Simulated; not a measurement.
# The valence band of LiPF6 as photoemission sees it

What would valence photoemission of LiPF6 look like, and what sets its shape?

Main program and level: unnamed code; DFT, PBEsol, plane-wave PAW, default files, scalar-relativistic, in the first sound run; inputs show where later runs differ.

### 1. The structure

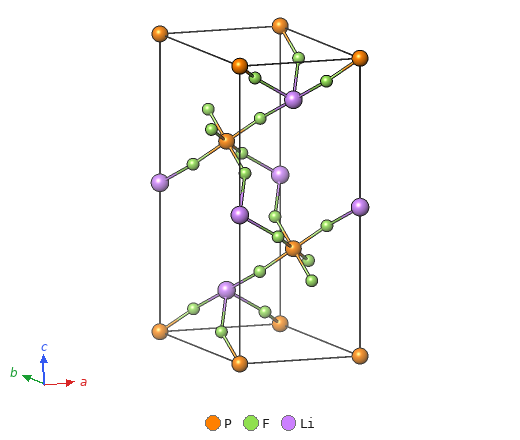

The cell as given, from a free direction (phosphorus orange, fluorine green, lithium purple). This picture shows the conventional cell, with its axes. Bonds to atoms that aren't drawn are left out. Some periodic images of atoms are drawn too.

### 2. Self-consistent run, DOS and bands

First the ground state, then the DOS by atom and shell, which the cross sections turn into spectra. The DOS is taken on a denser mesh than the density.

Input file input.yaml:

```yaml
crystal:
  lattice:
    - [2.4012630203, 1.3863698512, 4.1537747338]
    - [-2.4012630203, 1.3863698512, 4.1537747338]
    - [0.0, -2.7727397023, 4.1537747338]
  atoms:
    - { symbol: P, position: [0.0, 0.0, 0.0] }
    - { symbol: F, position: [0.32608429, 0.1169386, 0.7813682] }
    - { symbol: F, position: [0.7813682, 0.32608429, 0.1169386] }
    - { symbol: F, position: [0.1169386, 0.7813682, 0.32608429] }
    - { symbol: F, position: [0.2186318, 0.67391571, 0.8830614] }
    - { symbol: F, position: [0.8830614, 0.2186318, 0.67391571] }
    - { symbol: F, position: [0.67391571, 0.8830614, 0.2186318] }
    - { symbol: Li, position: [0.5, 0.5, 0.5] }
kpoints:
  mp_grid: { grid: [6, 6, 6] }
  band_path:
    path:
      - [[0.0, 0.0, 0.0], [-0.5, -0.5, -0.5], [-0.240931, -0.759069, -0.5]]
      - [[0.240931, -0.5, -0.240931], [0.0, -0.5, 0.0], [0.0, 0.0, 0.0], [0.370466, -0.370466, 0.0]]
      - [[0.0, -0.629534, -0.370466], [0.0, -0.5, -0.5], [0.0, 0.0, 0.0]]
    npoints: 12
scf:
  occupations: { method: fermi_dirac, width: 0.02 }
  n_extra_bands: 20
hamiltonian:
  xc: pbesol
  pseudopotentials: { kind: paw }
output:
  forces: true
  stress: true
  dos:
    projected: true
    de: 0.05
    e_range: [-28, 12]
    nscf_kmesh: { grid: [10, 10, 10] }
  fatbands: true
  write_density: true
  write_potential: true
  elf: true
  volumetric_format: npy
```

Run with:

```sh
$ dft run input.yaml --threads 2 --pin off --max-ram 4096MiB --backend cpu --events-out ev --progress --plain --runs-dir out
```

Numbers of over 12 decimals in the logs are rounded to 6 here.

Output:

```text
scf.n_extra_bands = 20 over 25 filled bands (N_el = 50.0): the run solves 45 bands
Engine: dft, aarch64-unknown-linux-gnu
Pseudopotentials: kind: paw
Pseudopotential: P, paw, valence charge 5, recommended cutoff 420 eV (normal), P.paw
Pseudopotential: F, paw, valence charge 7, recommended cutoff 420 eV (normal), F.paw
Pseudopotential: Li, paw, valence charge 3, recommended cutoff 420 eV (normal), Li.paw
Functional definition: PBEsol
  exchange = pbesol_x
  correlation = pbesol_c
Crystal: 8 atoms, lattice volume = 82.968 Å³
Basis set: ecut = 420 eV, 1627 PW (Γ), exchange–correlation on 72×72×72 points (8 copies of the dense FFT grid, shifted against one another)
Bands: 45, of which v1, the nominal top of the filled ones, is band 25 counted from 1 (24 counted from 0)
Symmetry: 6 space group operations
Space group: R-3 (ITA 148), of the structure as read, at distance tolerance 4.4e-5 Å
k-points: 40 of 216
Non-local potential: P, projectors of the file, l = 0: 2, l = 1: 2, l = 2: 2
Non-local potential: F, projectors of the file, l = 0: 2, l = 1: 2, l = 2: 1
Non-local potential: Li, projectors of the file, l = 0: 3, l = 1: 2, l = 2: 1
PAW form: soft (Blöchl's): semilocal exchange-correlation on the pseudo side does not see the compensation charge
PAW frozen core: P, regenerated for the run's functional, and the local potential with it (the file was generated under x = pbe(κ = 0.804, μ = 0.219515), c = pbe(β = 0.066725))
PAW frozen core: F, regenerated for the run's functional, and the local potential with it (the file was generated under x = pbe(κ = 0.804, μ = 0.219515), c = pbe(β = 0.066725))
PAW one-centre angular grid: P, 110 points (default); XC on 64 Gauss nodes
PAW one-centre angular grid: F, 110 points (default); XC on 64 Gauss nodes
PAW one-centre angular grid: Li, 110 points (default); XC on 64 Gauss nodes
Initial density: superposition of atomic densities (neutral atoms: chi_scale 0, normalization atom), corrected by the library's trained network
Initial wavefunctions: pseudopotential atomic-orbital guess
Functional: x = pbesol(κ = 0.804, μ = 0.123457), c = pbesol(β = 0.046)
SCF iter   1: F=—  HF=-5751.223276 eV  |F-HF|=—  |Δ(HF+E_count)|=         —  Δρ=1.46e-2  dr2=9.90e-2  ethr=1.77e-3  ⟨swp⟩=8.0  Hψ=10889  notcnv=0  defer=54
preconditioner: auto → none  [insulator: Δε(μ)=8.145 eV  Ē_g=24.540 eV  σ=0.020 eV  W_gap=1.00  n_scr=14 (ndim 8)  ℏωp=28.2 eV  f_vac=0.131  D(μ)=0.00/eV (n_scr^D=0)  ε∞_Penn≈2.3]
SCF iter   2: F=—  HF=-5751.194215 eV  |F-HF|=—  |Δ(HF+E_count)|=   2.91e-2  Δρ=4.23e-3  dr2=7.88e-3  ethr=1.98e-4  ⟨swp⟩=3.3  Hψ=3390  notcnv=0  defer=541
SCF iter   3: F=—  HF=-5751.191596 eV  |F-HF|=—  |Δ(HF+E_count)|=   2.62e-3  Δρ=8.26e-4  dr2=2.27e-4  ethr=1.58e-5  ⟨swp⟩=2.4  Hψ=2240  notcnv=0  defer=541
SCF iter   4: F=—  HF=-5751.191677 eV  |F-HF|=—  |Δ(HF+E_count)|=   8.11e-5  Δρ=2.38e-4  dr2=1.68e-5  ethr=4.54e-7  ⟨swp⟩=2.0  Hψ=2321  notcnv=0  defer=541
SCF iter   5: F=—  HF=-5751.191682 eV  |F-HF|=—  |Δ(HF+E_count)|=   4.89e-6  Δρ=3.65e-5  dr2=3.25e-7  ethr=3.37e-8  ⟨swp⟩=2.1  Hψ=2104  notcnv=0  defer=541
SCF iter   6: F=-5751.191682 eV  HF=-5751.191682 eV  |F-HF|=2.60e-9  |Δ(HF+E_count)|=   4.46e-7  Δρ=3.19e-6  dr2=7.70e-9  ethr=2.00e-10  ⟨swp⟩=15.3  Hψ=13983  notcnv=0
SCF 1 converged in 6 iterations: F = -5751.191682 eV  dr2 = 7.70e-9
  greatest PAW one-centre occupation: 1.000 electrons in one spin orbital (limit 2), on the Li atom at site 7 (counted from 0), in its partial waves of l = 0
NSCF: frozen V_eff on 87 k-points
NSCF: frozen V_eff on 172 k-points
SCF converged after 6 iterations
Free energy (F): -5751.191682 eV
Harris-Foulkes:  -5751.191682 eV  (|F-HF|=2.60e-9)
Internal energy: -5751.191682 eV  (E = F + TS)
E sigma→0 (E₀):  -5751.191682 eV
Fermi energy:    4.679377 eV
--- Per-component energies (eV) ---
  E_band       = -407.370450
  E_kinetic    = 1347.574800
  E_local      = -4033.363015  (includes V_loc(G=0)·N_el)
  E_nonlocal   = 438.201086
  E_hartree    = 1471.586918
  E_xc         = -546.041025
  E_vxc        = -686.556872  (∫ρ·V_xc dr)
  E_paw        = -1737.159753  (= ΣΔE_a)
  E_vpaw       = -416.409330  (= ΣTr[D̂ρ^β])
  E_aug_tail   = 0.012596  (compensation charges beyond the density's cutoff)
  E_ewald      = -2692.304042
  E_core_change = 0.300752  (= ΣΔE_core)
  E_smearing   = -0.000000  (= −TS)
  E_closure    = -0.000000  (closes the sum)
  Σ components = -5751.191682   (vs F -5751.191682, Δ=0.00e0)
--- Forces (eV/Å), atoms counted from 1 ---
  atom   1  P      0.00000000     0.00000000     0.00000000
  atom   2  F      0.06616137     0.07909344     0.06043808
  atom   3  F     -0.10157762     0.01775071     0.06043808
  atom   4  F      0.03541624    -0.09684415     0.06043808
  atom   5  F      0.10157762    -0.01775071    -0.06043808
  atom   6  F     -0.03541624     0.09684415    -0.06043808
  atom   7  F     -0.06616137    -0.07909344    -0.06043808
  atom   8  Li     0.00000000    -0.00000000     0.00000000
  max |Σ_I F_I| component: 2.78e-17 eV/Å
--- Stress (GPa, compression-positive) ---
        2.988228      -0.000001      -0.000000
        0.000001       2.988228       0.000000
       -0.000000       0.000000       3.290172
  P = ⅓ Tr σ = 3.0889 GPa (30.889 kbar)
--- Band table (eV; the first three rows and the last of 40) ---
  k-point 0: bands = [... 21 lower, -0.1320, 0.1704, 0.5027, 0.5027, 8.7693, 12.6324, 13.3677, 13.7417, ... 16 higher]
  k-point 1: bands = [... 21 lower, -0.1630, 0.2396, 0.4914, 0.5059, 9.0638, 12.4758, 13.6425, 13.7469, ... 16 higher]
  k-point 2: bands = [... 21 lower, -0.1794, 0.3275, 0.4424, 0.4879, 9.6408, 12.4939, 13.6055, 14.3471, ... 16 higher]
  k-point 39: bands = [... 21 lower, -0.1756, 0.1652, 0.4052, 0.4052, 9.9847, 12.4379, 13.4905, 15.1791, ... 16 higher]
```

Run time: 25 s. Hardware: 2 threads of Arm Neoverse V1, shared host; peak memory 0.57 GiB; 50 s of CPU time.

This step gave:

| Property | Result |
| --- | --- |
| free energy | -5751.1917 eV |
| Fermi energy | 4.679 eV |
| symmetry operations | 6 |
| pressure | 3.089 GPa |
| gap on the k-mesh | 8.263 eV |
| zero of energy | valence-band maximum |
| share of occupied states in no projected shell | 0.0087 of the occupied states in the window |
| gap on the path | 8.263 eV |
| least direct gap on the path | 8.267 eV |
| valence top on path | 5.00e-4 eV |

The electronic bands at the labelled points (eV, zero at the valence-band maximum; v1 is the highest filled band, c1 the lowest empty one):

| point | v4 | v3 | v2 | v1 |
| --- | --- | --- | --- | --- |
| Γ | -0.64 | -0.34 | 0.00 | 0.00 |
| T | -0.68 | -0.34 | -0.10 | -0.10 |
| H2 | -0.98 | -0.15 | -0.10 | -0.07 |
| jump to H0 | -0.98 | -0.15 | -0.10 | -0.07 |
| L | -0.69 | -0.16 | -0.10 | -0.03 |
| Γ | -0.64 | -0.34 | 0.00 | 0.00 |
| S0 | -0.74 | -0.14 | -0.11 | -0.05 |
| jump to S2 | -0.74 | -0.14 | -0.11 | -0.05 |
| F | -0.72 | -0.20 | -0.17 | -0.01 |
| Γ | -0.64 | -0.34 | 0.00 | 0.00 |

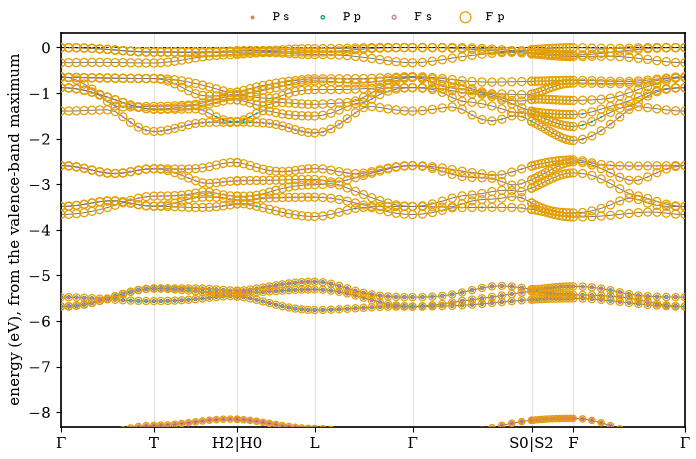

Electronic bands along the path; dots are coloured as in the legend, and their area grows with the weight.

The DOS has structure finer than the step of the table below, so its rows give means over 2.5 eV, whole bins alone (the curve runs from -23.8 to 16.1 eV). Peaks (eV: height): total -21.39: 28.5, -20.49: 29.6, -0.79: 20.0, -0.09: 29.5; F 2p -5.39: 11.6, -2.89: 12.4, -0.79: 19.8, -0.09: 29.4; F 2s -23.49: 8.84, -21.39: 23.1, -20.49: 29.0; P 3p -21.39: 4.65, -5.39: 1.98, 13.11: 2.11, 13.61: 1.72; Li 2p* 13.01: 2.60, 14.31: 2.62, 14.71: 3.46, 15.61: 2.54.

* holds the states left over by the projection beside any projected weight of its own. Table of DOS by E, zero at the valence-band maximum; means over each step; values in states/eV/cell:

| E (eV) | total | F 2p | F 2s | P 3p | Li 2p* | P 3s | Li 2s |
| --- | --- | --- | --- | --- | --- | --- | --- |
| -22.5 | 2.93 | 0.0839 | 2.29 | 0.344 | 0 | 0.159 | 0.0432 |
| -20.0 | 1.87 | 0.0140 | 1.79 | 0.0432 | 0 | 9.6e-5 | 0.00971 |
| -17.5 | 0 | 0 | 0 | 0 | 0 | 0 | 0 |
| -15.0 | 0 | 0 | 0 | 0 | 0 | 0 | 0 |
| -12.5 | 0 | 0 | 0 | 0 | 0 | 0 | 0 |
| -10.0 | 3.9e-4 | 2.3e-4 | 5.2e-5 | 0 | 0 | 8.1e-5 | 1.9e-5 |
| -7.5 | 0.800 | 0.482 | 0.153 | 1.0e-4 | 0.0101 | 0.144 | 0.0104 |
| -5.0 | 2.42 | 1.86 | 0.183 | 0.318 | 0.0347 | 1.9e-4 | 0.0217 |
| -2.5 | 5.78 | 5.61 | 0.0272 | 0.0173 | 0.105 | 0.00122 | 0.0228 |
| 0.0 | 5.40 | 5.37 | 0.00396 | 0.00328 | 0.0180 | 4.5e-4 | 0.00284 |
| 2.5 | 0 | 0 | 0 | 0 | 0 | 0 | 0 |
| 5.0 | 0 | 0 | 0 | 0 | 0 | 0 | 0 |
| 7.5 | 0.0434 | 0.00702 | 0.00791 | 1.1e-4 | 8.7e-4 | 0.0133 | 0.0141 |
| 10.0 | 0.757 | 0.208 | 0.0643 | 0.00410 | 0.0392 | 0.382 | 0.0587 |
| 12.5 | 2.18 | 0.250 | 0.159 | 0.787 | 0.644 | 0.0509 | 0.286 |

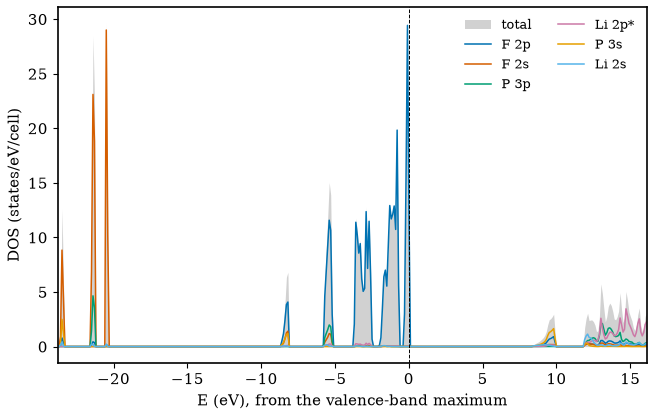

DOS, plotted against E.

Simulated valence spectra by photon energy, shown to 13 eV, since a deeper line would dwarf them at some energies; the 100 % can be that line's tail at the edge; this run's widths, added to any smearing of the DOS itself: Gaussian 0.3 eV, Lorentzian 0.2 eV plus 0.03 an eV of depth. Intensity against binding energy, zero at the valence-band maximum; values in % of the maximum within 13 eV:

| binding energy (eV) | 60 eV | 250 eV | 1486.7 eV | 8047.8 eV |
| --- | --- | --- | --- | --- |
| 0 | 85.1 | 85.1 | 65.3 | 15.5 |
| 2 | 20.3 | 20.6 | 17.5 | 6.10 |
| 4 | 12.7 | 13.1 | 12.4 | 5.60 |
| 6 | 11.6 | 14.1 | 22.2 | 18.2 |
| 8 | 8.75 | 13.8 | 43.8 | 59.8 |
| 10 | 0.665 | 1.07 | 3.25 | 4.10 |
| 12 | 0.293 | 0.616 | 2.27 | 2.81 |

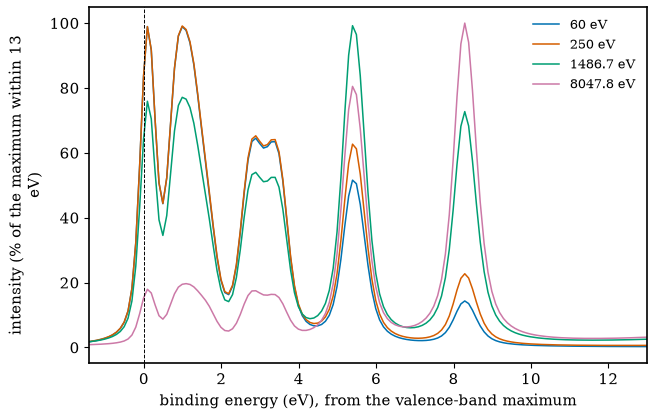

Intensity against binding energy.

Maxima picked by a test of local sharpness, so broad peaks and shoulders can be missing; peaks within 0.45 eV of a curve's cut are left out. Valence peaks, by row:

| photon energy (eV) | binding energy (eV) | height (% of the maximum within 13 eV) | main shell | its share (%) |
| --- | --- | --- | --- | --- |
| 60 | 21.31 | 15.17 | F 2s | 88.93 |
| 60 | 20.56 | 12.7 | F 2s | 95.04 |
| 60 | 8.315 | 14.33 | F 2p | 85.65 |
| 60 | 5.415 | 52.06 | F 2p | 94.18 |
| 60 | 3.365 | 63.8 | F 2p | 99.69 |
| 60 | 2.865 | 64.71 | F 2p | 99.68 |
| 60 | 1.015 | 98.98 | F 2p | 99.9 |
| 60 | 0.1149 | 100 | F 2p | 99.96 |
| 250 | 21.31 | 82.2 | F 2s | 95.33 |
| 250 | 20.56 | 71.27 | F 2s | 98.33 |
| 250 | 8.315 | 22.71 | F 2p | 53.94 |
| 250 | 5.415 | 63.24 | F 2p | 77.4 |
| 250 | 3.365 | 64.44 | F 2p | 98.54 |
| 250 | 2.865 | 65.46 | F 2p | 98.38 |
| 250 | 1.015 | 99.21 | F 2p | 99.51 |
| 250 | 0.1149 | 100 | F 2p | 99.8 |
| 1487 | 21.31 | 422.1 | F 2s | 98.16 |
| 1487 | 20.51 | 372.9 | F 2s | 99.42 |
| 1487 | 8.265 | 72.72 | F 2s | 59.13 |
| 1487 | 5.415 | 100 | F 2s | 53.94 |
| 1487 | 3.365 | 52.73 | F 2p | 91.36 |
| 1487 | 2.865 | 54.19 | F 2p | 90.16 |
| 1487 | 1.015 | 77.25 | F 2p | 96.95 |
| 1487 | 0.1149 | 76.74 | F 2p | 98.67 |
| 8048 | 21.31 | 533.9 | F 2s | 99.22 |
| 8048 | 20.51 | 475.6 | F 2s | 99.7 |
| 8048 | 8.315 | 100 | F 2s | 54.78 |
| 8048 | 5.415 | 81.05 | F 2s | 85.11 |
| 8048 | 2.865 | 17.58 | F 2p | 61.7 |
| 8048 | 1.065 | 19.67 | F 2p | 84.01 |
| 8048 | 0.1149 | 18.13 | F 2p | 92.69 |

The intensity has structure finer than the step of the table below, so its rows give means over 2 eV, whole bins alone (the curve runs from -23.8 to 1.41 eV). Peaks (eV: height): P K-beta -21.4: 82.2, -5.4: 99.2; P K-beta, E along x -21.4: 82.3, -5.5: 97.1; P K-beta, E along y -21.4: 82.3, -5.5: 97.1; P K-beta, E along z -21.4: 82.1, -5.4: 104; P L2,3 -23.5: 61.5, -8.3: 99.8.

Shapes are the site's partial DOS without matrix elements, which overweights lines from ligand s bands. The intensity by emission energy less the core level's binding energy, zero at the valence-band maximum; means over each step; 7 of 9 lines; values in % of the unpolarised maximum:

| emission energy less the core level's binding energy (eV) | P K-beta | P K-beta, E along x | P K-beta, E along y | P K-beta, E along z | P L2,3 | F K | F K, E along x |
| --- | --- | --- | --- | --- | --- | --- | --- |
| -22 | 44.2 | 44.2 | 44.2 | 44.1 | 6.63 | 0.402 | 0.409 |
| -20 | 19.4 | 19.5 | 19.5 | 19.4 | 0.860 | 0.215 | 0.219 |
| -18 | 2.82 | 2.82 | 2.82 | 2.81 | 0.344 | 0.0790 | 0.0793 |
| -16 | 1.17 | 1.17 | 1.17 | 1.17 | 0.217 | 0.0887 | 0.0887 |
| -14 | 0.745 | 0.746 | 0.746 | 0.743 | 0.201 | 0.124 | 0.124 |
| -12 | 0.680 | 0.681 | 0.681 | 0.677 | 0.317 | 0.210 | 0.209 |
| -10 | 0.956 | 0.961 | 0.961 | 0.948 | 1.84 | 0.669 | 0.662 |
| -8 | 2.73 | 2.77 | 2.77 | 2.66 | 31.0 | 4.89 | 4.84 |
| -6 | 45.2 | 45.3 | 45.3 | 44.9 | 0.796 | 16.6 | 16.5 |
| -4 | 13.0 | 12.7 | 12.7 | 13.5 | 0.366 | 25.1 | 25.2 |
| -2 | 3.56 | 3.47 | 3.47 | 3.72 | 0.264 | 46.0 | 47.1 |
| 0 | 1.15 | 1.10 | 1.10 | 1.24 | 0.132 | 42.0 | 41.0 |

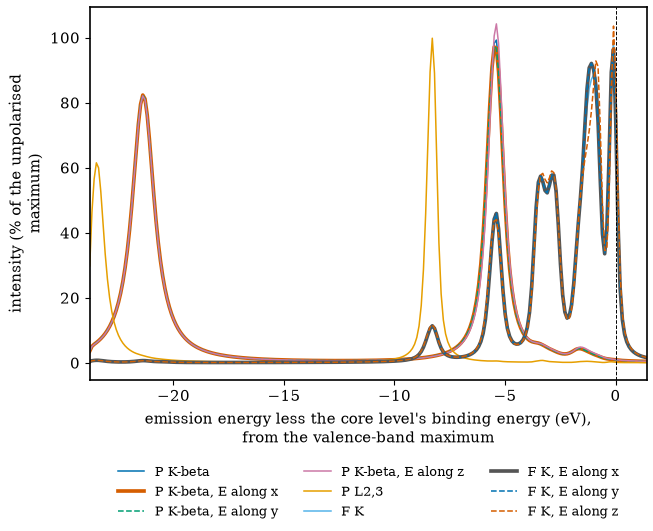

Intensity against emission energy less the core level's binding energy.

Window up to 16.1 eV. Shell moments, by row:

| element | shell | occupied states an atom | centre of occupied part (eV) | rms width of occupied part (eV) | centre up to the window's top (eV) | rms width up to the window's top (eV) |
| --- | --- | --- | --- | --- | --- | --- |
| P | 3s | 0.7626 | -16.18 | 7.617 | -0.573 | 13.7 |
| P | 3p | 1.813 | -13.84 | 8.068 | 4.04 | 13.99 |
| F | 2s | 1.854 | -20.08 | 4.246 | -17.98 | 8.999 |
| F | 2p | 5.592 | -2.533 | 2.669 | -1.78 | 4.214 |
| Li | 2s | 0.2768 | -13.04 | 9.044 | 8.639 | 10.48 |
| Li | 2p* | 0.4195 | -3.543 | 1.831 | 13.2 | 4.632 |

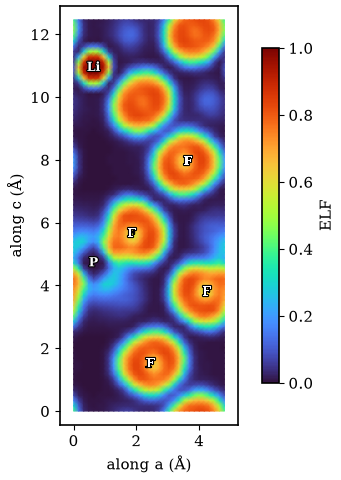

ELF in the ac plane of the conventional cell at fractional y = 0.000, with atoms of P and F and Li within 0.2 Å of it. It is the smooth field of the valence electrons, not physical close to the nuclei. The map starts off the cell's origin, so that atoms lie inside it.

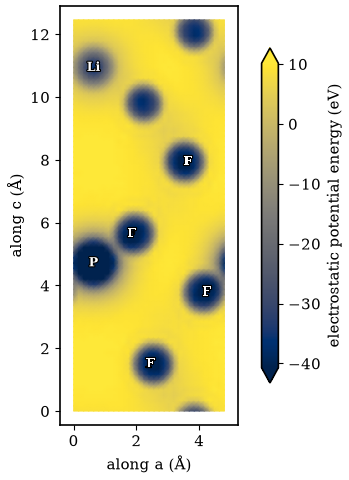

Electrostatic potential energy in the ac plane of the conventional cell at fractional y = 0.000, with atoms of P and F and Li within 0.2 Å of it. With pseudopotentials it is smooth inside the atoms' cores, unlike the true potential. The map starts off the cell's origin, so that atoms lie inside it.

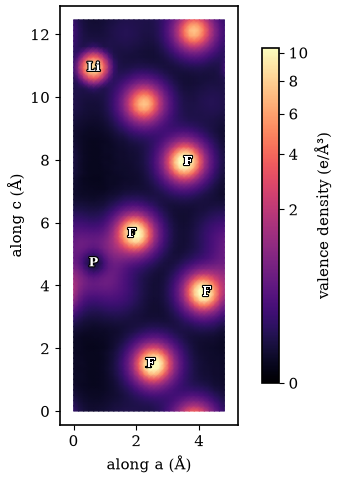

Valence density in the ac plane of the conventional cell at fractional y = 0.000, with atoms of P and F and Li within 0.2 Å of it. It is the smooth field of the valence electrons, not physical close to the nuclei. The map starts off the cell's origin, so that atoms lie inside it. The colour scale is stretched toward low values.

Recipe: projected DOS times atomic cross section and asymmetry factor (unpolarised light, 90° from the beam), occupied states only, Fermi edge at 300 K, a Lorentzian width of 0.2 eV growing by 0.03 eV per eV of binding energy, and a resolution of 0.3 eV. Curves are cut 10 eV under the photon energy, above any shell that the free atom's threshold puts out of reach, or at the lower edge of the window: 23.8 eV at 60 eV, 23.8 eV at 250 eV, 23.8 eV at 1486.7 eV and 23.8 eV at 8047.8 eV. A star in tables and legends marks shells that hold the states left over by the projection (0.9 % of the filled ones), a stand-in for orbitals that the files don't project on. Matrix elements of the solid and inelastic losses aren't modelled, nor non-dipole terms, which matter above 3 keV.

How the area divides among the shells (%):

| shell | 60 eV | 250 eV | 1486.7 eV | 8047.8 eV |
| --- | --- | --- | --- | --- |
| P 3s | 0.3 | 0.8 | 2.6 | 4.9 |
| P 3p | 0.7 | 1.5 | 1.3 | 0.4 |
| F 2s | 9.9 | 38.4 | 78.7 | 91.1 |
| F 2p | 89.0 | 59.3 | 17.4 | 3.5 |

Cross sections used, in Mb an electron:

| shell | 60 eV | 250 eV | 1486.7 eV | 8047.8 eV |
| --- | --- | --- | --- | --- |
| P 3s | 0.18 | 0.023 | 7.5e-4 | 1.1e-5 |
| P 3p | 0.17 | 0.019 | 1.6e-4 | 4.8e-7 |
| F 2s | 0.35 | 0.074 | 0.0014 | 1.2e-5 |
| F 2p | 1.1 | 0.039 | 1.3e-4 | 2.1e-7 |

At this lattice the functional leaves a pressure of 3.1 GPa, which widens the bands against the functional's own equilibrium.

[end of part 1 of 3]

[Logs are printed without paths, hosts, clocks, repeated set-up lines and the standing remarks that a program may print on its own settings, such as how far it seeks lower states.]

[Hosts, paths, dates, database ids (printed as entryN), source tags and the programs' standing remarks are cut or masked in the printed files.]

[Maps of the electrostatic potential energy from the program leave out the sawtooth potential of an applied field or a dipole correction, so their vacuum need not be flat; work functions include it.]

[Peak lists hold at most the 14 tallest peaks of each spectrum; further lines can be left out.]
